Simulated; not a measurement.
# SiC (P6_3mc): Al_Si, q = +1

Wanted: the geometry of Al_Si at charge +1 in SiC (P6_3mc), and the states that it brings. We take a cell of 108 host atoms with 1 Si taken out and 1 Al put in.

Method: plane-wave PAW DFT, r2SCAN; relaxation and single points of a defect supercell at fixed charge in a uniform background.

**1. Starting point**

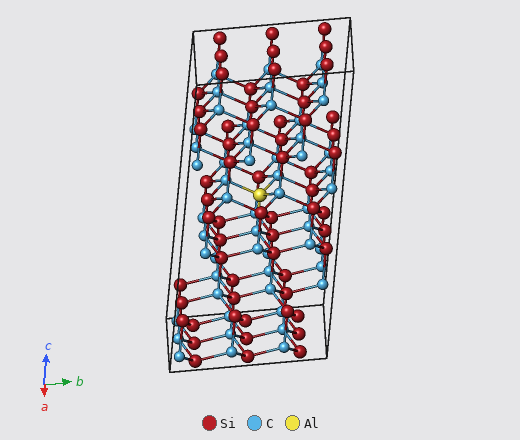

The starting structure, seen slightly off an axis (silicon red, carbon blue, aluminium yellow). Some periodic images of atoms are drawn too.

The cell holds 108 atoms: 53 Si, 54 C and 1 Al. Cell: a = 9.236 Å, b = 9.236 Å, c = 15.108 Å, α = 90.0°, β = 90.0°, γ = 120.0°. It derives from SiC (space group P6_3mc). Nearest the centre at fractional (0.667, 0.667, 0.500): Al101 at 0.00 Å, C71 at 1.89 Å, C107 at 1.89 Å, C59 at 1.89 Å, C104 at 1.89 Å, Si77 at 3.08 Å, Si53 at 3.08 Å, Si5 at 3.08 Å. The cell carries charge +1.

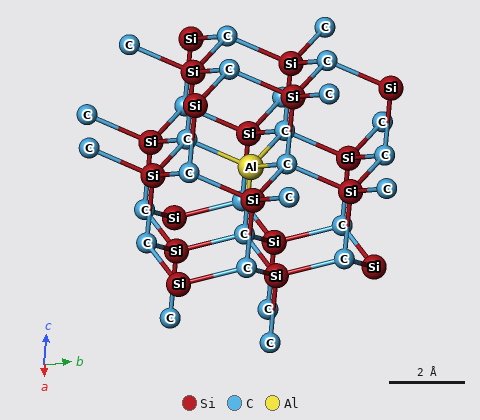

The atoms within 5 Å of the centre.

Known beforehand: the electronic dielectric constant, (7.09, 7.09, 7.35), and the static one, (10.43, 10.43, 10.95), computed on the host (DFPT, PBEsol, on the r2SCAN cell), and a cell off the functional's own equilibrium shifts the ionic part.

The cell's shortest repeat is 9.2 Å.

Spin is on, and the cell's moment is fixed at 2 μB.

**2. Relaxation, r2SCAN**

Each atom starts 0.05 Å or so off its site in a random direction: a symmetric start keeps its symmetry, and would miss off-centre moves and Jahn–Teller distortions. Forces are taken at one point at (¼, ¼, ¼). The cell holds 1 electron fewer than the neutral one, with a uniform background that keeps it neutral on the whole. The moment is locked at 2 μB to get this spin state; other moments, where tried, are runs of their own.

qp1_M2.relax/input.yaml reads:

```yaml
crystal:
  lattice:
    - [3.07866498, 0.0, 0.0]
    - [-1.53933249, 2.66620208, 0.0]
    - [0.0, 0.0, 15.1078644]
  atoms:
    - { symbol: Si, position: [0.33333333, 0.66666667, 0.8329854] }
    - { symbol: Si, position: [0.66666667, 0.33333333, 0.3329854] }
    - { symbol: Si, position: [0.66666667, 0.33333333, 0.66650102] }
    - { symbol: Si, position: [0.33333333, 0.66666667, 0.16650102] }
    - { symbol: Si, position: [0.0, 0.0, 0.49972248] }
    - { symbol: Si, position: [0.0, 0.0, 0.99972248] }
    - { symbol: C, position: [0.0, 0.0, 0.87436694] }
    - { symbol: C, position: [0.0, 0.0, 0.37436694] }
    - { symbol: C, position: [0.33333333, 0.66666667, 0.70799668] }
    - { symbol: C, position: [0.66666667, 0.33333333, 0.20799668] }
    - { symbol: C, position: [0.66666667, 0.33333333, 0.54152848] }
    - { symbol: C, position: [0.33333333, 0.66666667, 0.04152848] }
  supercell: [3, 3, 1]
  defects: [{ substitution: { at: 100, symbol: Al } }]
total_charge: 1
basis:
  ecutwfc: 500
  xc_grid: 2
hamiltonian:
  xc: r2scan
  pseudopotentials: { kind: paw, paw: { folder: soft_1 } }
kpoints:
  mp_grid: { grid: [1, 1, 1], shift: [0.25, 0.25, 0.25] }
magnetization:
  spin_polarized: true
  initial_magnetization: 2
  spin_locking: { lock_magnetization: hard }
scf:
  occupations: { method: fixed }
  max_iter: 100
output:
  forces: true
  charged_corrections:
    epsilon: [7.09, 7.09, 7.35]
    static_epsilon: [10.43, 10.43, 10.95]
relax:
  f_tol: 0.02
  max_steps: 80
  random_displacement: { amplitude: 0.05, seed: 4910 }
checkpoint:
  write: "../qp1_M2.relax.run"
  compress: false
  write_wavefunctions: true
  write_every: 100000
```

Run with:

```console
> dft run input.yaml --threads 4 --pin off --max-ram 15073MiB --backend cpu --events-out ev --progress --plain --runs-dir out
```

Numbers of over 12 decimals in the logs are rounded to 6 here.

The log of the run:

```text
[... repeated set-up lines and file paths are left out, and long positions are rounded to six places ...]
Warning: This run holds its total moment fixed (magnetization.spin_locking.lock_magnetization: hard) and mixes its density by anderson or broyden (scf.mixing.algorithm, typed or taken by auto). [...]
Engine: dft, aarch64-unknown-linux-gnu
Pseudopotentials: kind: paw
Pseudopotential: Si, paw, valence charge 4, recommended cutoff 500 eV (meta_gga), soft_1/Si.paw
Pseudopotential: C, paw, valence charge 4, recommended cutoff 500 eV (meta_gga), soft_1/C.paw
Pseudopotential: Al, paw, valence charge 3, recommended cutoff 500 eV (meta_gga), soft_1/Al.paw
Functional definition: r2SCAN
  parameter k0 = 0.174
  parameter k1 = 0.065
  parameter a1 = 4.9479
  exchange = r2scan_x(k0 = k0, k1 = k1, a1 = a1)
  correlation = r2scan_c
Crystal: 108 atoms, lattice volume = 1116.095 Å³
Basis set: ecut = 500 eV, 28399 PW (Γ), exchange–correlation on 144×144×240 points (8 copies of the dense FFT grid, shifted against one another)
Bands: 324, of which v1, the nominal top of the filled ones, is band 215 counted from 1 (214 counted from 0)
Symmetry: 1 space group operations
k-points: 1
Non-local potential: Si, projectors of the file, l = 0: 2, l = 1: 2, l = 2: 1
Non-local potential: C, projectors of the file, l = 0: 2, l = 1: 2, l = 2: 1
Non-local potential: Al, projectors of the file, l = 0: 2, l = 1: 2, l = 2: 1
PAW form: soft (Blöchl's): semilocal exchange-correlation on the pseudo side does not see the compensation charge
PAW frozen core: Si, regenerated for the run's functional (the file was generated under x = pbe(κ = 0.804, μ = 0.219515), c = pbe(β = 0.066725))
PAW frozen core: C, regenerated for the run's functional (the file was generated under x = pbe(κ = 0.804, μ = 0.219515), c = pbe(β = 0.066725))
PAW frozen core: Al, regenerated for the run's functional (the file was generated under x = pbe(κ = 0.804, μ = 0.219515), c = pbe(β = 0.066725))
PAW one-centre angular grid: Si, 302 points (default); XC on 160 Gauss nodes
PAW one-centre angular grid: C, 302 points (default); XC on 219 of its mesh's 2255 points in the sphere
PAW one-centre angular grid: Al, 302 points (default); XC on 160 Gauss nodes
Initial density: superposition of atomic densities (chi_scale 0.1, normalization cell, long waves kept (reshape's long-wave potential 0.18 eV rms))
Starting moments: Σ|m| = 2 μB on 108 of 108 sites
Initial wavefunctions: pseudopotential atomic-orbital guess
Functional: x = r2scan, c = r2scan; τ floored in thin density (d = 2e-4 eV/Å³)
SCF iter   1: F=—  HF=-48115.283105 eV  |F-HF|=—  |Δ(HF+E_count)|=         —  Δρ=7.29e-2 (↑7.29e-2 ↓7.13e-2)  dr2=2.97e2  dr2_τ=7.42e0  dr2_m=2.45e-2  M=2.000 μB ∫|m|=2.002 μB  β_m=1.20  ethr=3.10e-3  ⟨swp⟩=5.0  Hψ=2213  notcnv=0  defer=212
preconditioner: auto → Resta (q_TF=auto, 2.327 Å⁻¹)  ε∞=3.8  [insulator: Δε(μ)=0.077 eV  Ē_g=13.679 eV  n_scr=244 (ndim 8)  ℏωp=23.0 eV  f_vac=0.000  ε∞_Penn≈3.8]
spin=Collinear: Resta preconditioning applied to the charge; magnetization (m = ρ↑ − ρ↓) channel mixes plain (no charge-response kernel on spin).
SCF iter   2: F=—  HF=-48057.165432 eV  |F-HF|=—  |Δ(HF+E_count)|=    5.81e1  Δρ=4.20e-2 (↑4.20e-2 ↓4.17e-2)  dr2=9.44e1  dr2_τ=4.04e-1  dr2_m=3.83e-2  M=2.000 μB ∫|m|=2.323 μB  β_m=1.20  ethr=3.10e-3  ⟨swp⟩=3.0  Hψ=1103  notcnv=0  defer=214  κ⁻¹=1.0e0(r=1)
SCF iter   3: F=—  HF=-48039.701745 eV  |F-HF|=—  |Δ(HF+E_count)|=    1.75e1  Δρ=1.64e-2 (↑1.63e-2 ↓1.64e-2)  dr2=9.01e0  dr2_τ=3.98e-2  dr2_m=2.71e-2  M=2.000 μB ∫|m|=2.458 μB  β_m=1.20  ethr=3.10e-3  ⟨swp⟩=3.0  Hψ=883  notcnv=0  defer=214  κ⁻¹=6.8e-2(r=2)
SCF iter   4: F=—  HF=-48040.369806 eV  |F-HF|=—  |Δ(HF+E_count)|=   6.68e-1  Δρ=1.05e-2 (↑1.05e-2 ↓1.04e-2)  dr2=2.83e0  dr2_τ=1.59e-2  dr2_m=4.15e-3  M=2.000 μB ∫|m|=2.318 μB  β_m=1.20  ethr=2.10e-3  ⟨swp⟩=3.0  Hψ=1007  notcnv=0  defer=214  κ⁻¹=7.6e-3(r=3)
SCF iter   5: F=—  HF=-48040.807531 eV  |F-HF|=—  |Δ(HF+E_count)|=   4.38e-1  Δρ=4.34e-3 (↑4.16e-3 ↓4.34e-3)  dr2=5.89e-1  dr2_τ=3.15e-3  dr2_m=2.89e-3  M=2.000 μB ∫|m|=2.264 μB  β_m=1.20  ethr=6.57e-4  ⟨swp⟩=2.0  Hψ=446  notcnv=0  defer=214  κ⁻¹=1.1e-3(r=4)
SCF iter   6: F=—  HF=-48040.868537 eV  |F-HF|=—  |Δ(HF+E_count)|=   6.10e-2  Δρ=1.48e-3 (↑1.42e-3 ↓1.48e-3)  dr2=5.86e-2  dr2_τ=1.13e-3  dr2_m=4.62e-3  M=2.000 μB ∫|m|=2.292 μB  β_m=1.20  ethr=1.37e-4  ⟨swp⟩=3.0  Hψ=819  notcnv=0  defer=214  κ⁻¹=5.6e-4(r=5)
SCF iter   7: F=—  HF=-48040.890916 eV  |F-HF|=—  |Δ(HF+E_count)|=   2.24e-2  Δρ=6.67e-4 (↑5.91e-4 ↓6.67e-4)  dr2=1.29e-2  dr2_τ=1.49e-4  dr2_m=5.62e-4  M=2.000 μB ∫|m|=2.278 μB  β_m=1.20  ethr=1.36e-5  ⟨swp⟩=2.0  Hψ=772  notcnv=0  defer=214  κ⁻¹=1.0e-4(r=6)
SCF iter   8: F=—  HF=-48040.892661 eV  |F-HF|=—  |Δ(HF+E_count)|=   1.74e-3  Δρ=4.29e-4 (↑4.27e-4 ↓4.29e-4)  dr2=4.25e-3  dr2_τ=3.60e-5  dr2_m=1.57e-5  M=2.000 μB ∫|m|=2.271 μB  β_m=1.20  ethr=3.00e-6  ⟨swp⟩=2.0  Hψ=791  notcnv=0  defer=214  κ⁻¹=7.9e-6(r=7)
SCF iter   9: F=—  HF=-48040.893645 eV  |F-HF|=—  |Δ(HF+E_count)|=   9.84e-4  Δρ=1.41e-4 (↑1.36e-4 ↓1.41e-4)  dr2=5.24e-4  dr2_τ=5.77e-6  dr2_m=2.26e-5  M=2.000 μB ∫|m|=2.275 μB  β_m=1.20  ethr=9.88e-7  ⟨swp⟩=2.5  Hψ=1029  notcnv=0  defer=214  κ⁻¹=1.7e-6(r=8)
SCF iter  10: F=—  HF=-48040.893888 eV  |F-HF|=—  |Δ(HF+E_count)|=   2.43e-4  Δρ=6.73e-5 (↑5.59e-5 ↓6.73e-5)  dr2=1.45e-4  dr2_τ=1.37e-6  dr2_m=5.31e-6  M=2.000 μB ∫|m|=2.274 μB  β_m=1.20  ethr=1.22e-7  ⟨swp⟩=2.0  Hψ=762  notcnv=0  defer=214  κ⁻¹=1.5e-6(r=8)
SCF iter  11: F=—  HF=-48040.893937 eV  |F-HF|=—  |Δ(HF+E_count)|=   4.90e-5  Δρ=1.82e-5 (↑1.73e-5 ↓1.82e-5)  dr2=1.21e-5  dr2_τ=9.55e-8  dr2_m=2.97e-7  M=2.000 μB ∫|m|=2.273 μB  β_m=1.20  ethr=3.38e-8  ⟨swp⟩=2.0  Hψ=851  notcnv=0  defer=214  κ⁻¹=2.4e-6(r=8)
SCF iter  12: F=—  HF=-48040.893935 eV  |F-HF|=—  |Δ(HF+E_count)|=   2.10e-6  Δρ=1.25e-5 (↑1.20e-5 ↓1.25e-5)  dr2=5.02e-6  dr2_τ=3.34e-8  dr2_m=5.88e-8  M=2.000 μB ∫|m|=2.274 μB  β_m=1.20  ethr=2.33e-9  ⟨swp⟩=3.0  Hψ=1490  notcnv=0  κ⁻¹=1.6e-6(r=8)
SCF iter  13: F=-48040.893932 eV  HF=-48040.893932 eV  |F-HF|=1.87e-7  |Δ(HF+E_count)|=   2.47e-6  Δρ=6.30e-6 (↑6.03e-6 ↓6.30e-6)  dr2=1.22e-6  dr2_τ=1.05e-8  dr2_m=2.61e-8  M=2.000 μB ∫|m|=2.274 μB  ethr=1.17e-9  ⟨swp⟩=3.0  Hψ=1447  notcnv=0
SCF 1 converged in 13 iterations: F = -48040.893932 eV  dr2 = 1.22e-6
  greatest PAW one-centre occupation: 0.678 electrons in one spin orbital (limit 2), on the C atom at site 70 (counted from 0), in its partial waves of l = 0
[...]
SCF iter   4: F=—  HF=-48044.801037 eV  |F-HF|=—  |Δ(HF+E_count)|=   4.91e-4  Δρ=1.76e-5 (↑1.76e-5 ↓1.75e-5)  dr2=1.25e-5  dr2_τ=4.91e-8  dr2_m=6.83e-8  M=2.000 μB ∫|m|=2.279 μB  β_m=1.20  ethr=1.53e-8  ⟨swp⟩=2.5  Hψ=854  notcnv=0  defer=206  κ⁻¹=4.3e-2(r=3)
SCF iter   5: F=—  HF=-48044.801037 eV  |F-HF|=—  |Δ(HF+E_count)|=   2.60e-7  Δρ=7.72e-6 (↑7.22e-6 ↓7.72e-6)  dr2=2.10e-6  dr2_τ=1.12e-8  dr2_m=2.18e-8  M=2.000 μB ∫|m|=2.279 μB  β_m=1.20  ethr=2.90e-9  ⟨swp⟩=2.5  Hψ=819  notcnv=0  defer=206  κ⁻¹=2.6e-3(r=4)
SCF iter   6: F=—  HF=-48044.801037 eV  |F-HF|=—  |Δ(HF+E_count)|=   2.08e-7  Δρ=3.73e-6 (↑3.62e-6 ↓3.73e-6)  dr2=4.17e-7  dr2_τ=3.62e-9  dr2_m=9.39e-9  M=2.000 μB ∫|m|=2.279 μB  β_m=1.20  ethr=4.89e-10  ⟨swp⟩=2.0  Hψ=787  notcnv=0  defer=206  κ⁻¹=7.9e-4(r=5)
SCF iter   7: F=—  HF=-48044.801037 eV  |F-HF|=—  |Δ(HF+E_count)|=   1.26e-7  Δρ=2.15e-6 (↑2.01e-6 ↓2.15e-6)  dr2=1.43e-7  dr2_τ=7.99e-10  dr2_m=1.13e-9  M=2.000 μB ∫|m|=2.279 μB  β_m=1.20  ethr=2.33e-11  ⟨swp⟩=4.0  Hψ=1665  notcnv=0  κ⁻¹=1.7e-4(r=6)
SCF iter   8: F=—  HF=-48044.801037 eV  |F-HF|=—  |Δ(HF+E_count)|=   3.88e-8  Δρ=7.37e-7 (↑7.37e-7 ↓7.31e-7)  dr2=2.25e-8  dr2_τ=1.70e-10  dr2_m=8.26e-10  M=2.000 μB ∫|m|=2.279 μB  β_m=1.20  ethr=2.33e-11  ⟨swp⟩=3.5  Hψ=1487  notcnv=0  κ⁻¹=5.0e-5(r=7)
SCF iter   9: F=-48044.801037 eV  HF=-48044.801037 eV  |F-HF|=2.69e-10  |Δ(HF+E_count)|=   6.63e-9  Δρ=3.60e-7 (↑3.15e-7 ↓3.60e-7)  dr2=4.64e-9  dr2_τ=3.72e-11  dr2_m=1.39e-10  M=2.000 μB ∫|m|=2.279 μB  ethr=5.24e-12  ⟨swp⟩=3.0  Hψ=1153  notcnv=0
SCF 7 converged in 9 iterations: F = -48044.801037 eV  dr2 = 4.64e-9
relax step   7: F+E_penalty+E_count = -48044.80103731 eV  Δ(F+E_penalty+E_count) = -3.733e-4 eV  max|allowed force component| = 9.713e-3 eV/Å  Δτ_max = 0.0021 Å  (9 SCF iters, accepted)
NSCF: frozen V_eff on 1 k-points
the band table was solved once a step of the walk had ended and its energy, with any forces and stress, was formed, with the checks that follow a solve (3423 applications of the Hamiltonian). They found nothing against the state; [...]
iter 1 solved again at ethr=1.07e-12 eV; its pass at ethr=3.10e-3 eV (dr2=4.62e-9 eV) is discarded
SCF iter   1: F=—  HF=-48044.801037 eV  |F-HF|=—  |Δ(HF+E_count)|=         —  Δρ=3.60e-7 (↑3.16e-7 ↓3.60e-7)  dr2=4.66e-9  dr2_τ=3.69e-11  dr2_m=1.39e-10  M=2.000 μB ∫|m|=2.279 μB  β_m=1.20  ethr=1.07e-12  ⟨swp⟩=3.0  Hψ=2372  notcnv=0
SCF iter   2: F=-48044.801037 eV  HF=-48044.801037 eV  |F-HF|=5.31e-10  |Δ(HF+E_count)|=  8.95e-10  Δρ=2.40e-7 (↑2.33e-7 ↓2.40e-7)  dr2=2.20e-9  dr2_τ=1.08e-11  dr2_m=8.52e-12  M=2.000 μB ∫|m|=2.279 μB  ethr=1.07e-12  ⟨swp⟩=2.0  Hψ=1056  notcnv=0
SCF 8 converged in 2 iterations: F = -48044.801037 eV  dr2 = 2.20e-9
NSCF: frozen V_eff on 1 k-points
the band table was solved once a step of the walk had ended and its energy, with any forces and stress, was formed, with the checks that follow a solve (2095 applications of the Hamiltonian). They found nothing against the state; [...]
SCF converged after 2 iterations
Stability not checked: this state was not tested for a lower state beside it, because the mixer in use, unlike msr1, does not test its closes by its own steps (another_mixer; see scf.mixing.algorithm and scf.lower_state_search)
Magnetization: 2.0000 μB (216.0000 up, 214.0000 down)
Absolute magnetization: 2.2855 μB (∫|ρ↑−ρ↓|, with the PAW one-centre terms)
Spin contamination: 0.0038 ħ² per cell (⟨S²⟩ above its minimum at these occupations)
Per-site moments (μB) at R_I (Å): [(0.000252982, 0.776352), (0.00023588, 0.776963), (-0.000257578, 0.777676), [... 105 left out ...]
Free energy (F): -48044.801037 eV
Harris-Foulkes:  -48044.801037 eV  (|F-HF|=5.31e-10)
Internal energy: -48044.801037 eV  (E = F + TS)
E sigma→0 (E₀):  -48044.801037 eV
Fermi energy:    9.083348 (↑ 9.083348, ↓ 8.956766) eV
--- Per-component energies (eV) ---
  E_band       = 1346.963891
  E_kinetic    = 7171.196555
  E_local      = -5147.369377  (includes V_loc(G=0)·N_el)
  E_nonlocal   = 2367.884797
  E_hartree    = 1746.278681
  E_xc         = -5448.791182
  E_vxc        = -6326.256300  (∫ρ·V_xc dr)
  E_paw        = -33430.187001  (= ΣΔE_a)
  E_vpaw       = -505.497464  (= ΣTr[D̂ρ^β])
  E_aug_tail   = 0.000785  (compensation charges beyond the density's cutoff)
  E_vtau       = 294.447436  (kinetic-family band-sum trace: ∫τ·v_τ [+ j·A + Jᵃ·Aᵃ] dr)
  E_ewald      = -15298.365443
  E_core_change = -5.448852  (= ΣΔE_core)
  E_smearing   = -0.000000  (= −TS)
  E_closure    = 0.000000  (closes the sum)
  E_deformation_potential = 18.079271  (in the stress; not in F)
  Σ components = -48044.801037   (vs F -48044.801037, Δ=0.00e0)
--- Forces (eV/Å), atoms counted from 1 ---
  atom   1  Si     0.00054420    -0.00028536     0.00094225
  atom   2  Si     0.00200840    -0.00158849    -0.00344611
  [... 2 atoms left out ...]
  atom   5  Si     0.00183286     0.00205270     0.00047814
  [... 47 atoms left out ...]
  atom  53  Si    -0.00217528    -0.00154264    -0.00086421
  [... 5 atoms left out ...]
  atom  59  C     -0.00026323    -0.00355568     0.00164922
  [... 5 atoms left out ...]
  atom  65  Si     0.00007535     0.00401125     0.00586147
  [... 5 atoms left out ...]
  atom  71  C      0.00602486    -0.00459941    -0.00586946
  [... 5 atoms left out ...]
  atom  77  Si     0.00223203    -0.00221223     0.00282216
  [... 11 atoms left out ...]
  atom  89  Si     0.00584642    -0.00499751    -0.00145112
  [... 11 atoms left out ...]
  atom 101  Al    -0.00970823     0.00696084     0.00044876
  [... 2 atoms left out ...]
  atom 104  C      0.00120504    -0.00080543    -0.00688702
  [... 2 atoms left out ...]
  atom 107  C      0.00340904     0.00068081    -0.00217785
  [... 1 atom left out ...]
  max |Σ_I F_I| component: 6.50e-2 eV/Å
--- Charged-cell corrections in eV (Makov–Payne, q = +1.000 e, ε = [10.430, 10.430, 10.950]) ---
  F (periodic)     = -48044.801037  (uncorrected; the corrections below are reported, never added to it)
  E_corr1          = +0.166523  (monopole, q²α_M/2ε̄L, of the cell on which ε is isotropic)
  F Makov-Payne    = -48044.634515  (F + E_corr1; no measured alignment; for a localised charge, not one spread in a band: unchecked)
  no potential alignment in this run, which stands beside a crystal: run the host's input off dft write-host-input, and read the two finished runs by dft place-levels (neither reads a slab, a wire or a sheet, whose cell leaves a vacuum)
--- Band table (eV) ---
  k-point 0 ↑: bands = ["-6.4643", "-6.1866", "-6.0013", "-5.9502", [... 316 left out ...] "18.1108", "18.1347", "18.1483", "18.1985"]
  k-point 0 ↓: bands = ["-6.4394", "-6.1577", "-5.9743", "-5.9242", [... 316 left out ...] "18.1342", "18.1565", "18.1676", "18.2214"]
--- Relaxed structure (7 steps of the walk, 6 accepted, 0 SCFs on fresh bases) ---
  F+E_penalty+E_count = -48044.80103731 eV   max|allowed force component| = 9.713e-3 eV/Å
  atoms:
    - { symbol: Si, position: [0.112044, 0.221214, 0.832799] }
    - { symbol: Si, position: [0.220925, 0.111419, 0.332714] }
    [... 2 atoms left out ...]
    - { symbol: Si, position: [-0.000136, -0.000724, 0.499872] }
    [... 47 atoms left out ...]
    - { symbol: Si, position: [0.332404, 0.332227, 0.499691] }
    [... 5 atoms left out ...]
    - { symbol: C, position: [0.548550, 0.433901, 0.543206] }
    [... 5 atoms left out ...]
    - { symbol: Si, position: [0.331456, 0.666088, 0.499313] }
    [... 5 atoms left out ...]
    - { symbol: C, position: [0.548223, 0.783895, 0.543704] }
    [... 5 atoms left out ...]
    - { symbol: Si, position: [0.666984, 0.001011, 0.499150] }
    [... 11 atoms left out ...]
    - { symbol: Si, position: [0.666184, 0.334252, 0.499291] }
    [... 11 atoms left out ...]
    - { symbol: Al, position: [0.667332, 0.666836, 0.499027] }
    [... 2 atoms left out ...]
    - { symbol: C, position: [0.664939, 0.666829, 0.368007] }
    [... 2 atoms left out ...]
    - { symbol: C, position: [0.897242, 0.783337, 0.543377] }
    [... 1 atom left out ...]
```

It took 9.5 min on 4 threads of Arm Neoverse V1, shared host; peak memory 5.3 GiB.

[end of part 1 of 2]

[Logs are printed without paths, hosts, clocks, repeated set-up lines and the standing remarks that a program may print on its own settings, such as how far it seeks lower states.]

[Hosts, paths, dates, database ids (printed as entryN), source tags and the programs' standing remarks are cut or masked in the printed files.]

[A defect's name tells the site on which it was built; relaxed atoms can leave that site.]

[For some hosts the program warned that the k-mesh of the response run may be too coarse for force constants and the static dielectric constant; such warnings are not shown here.]
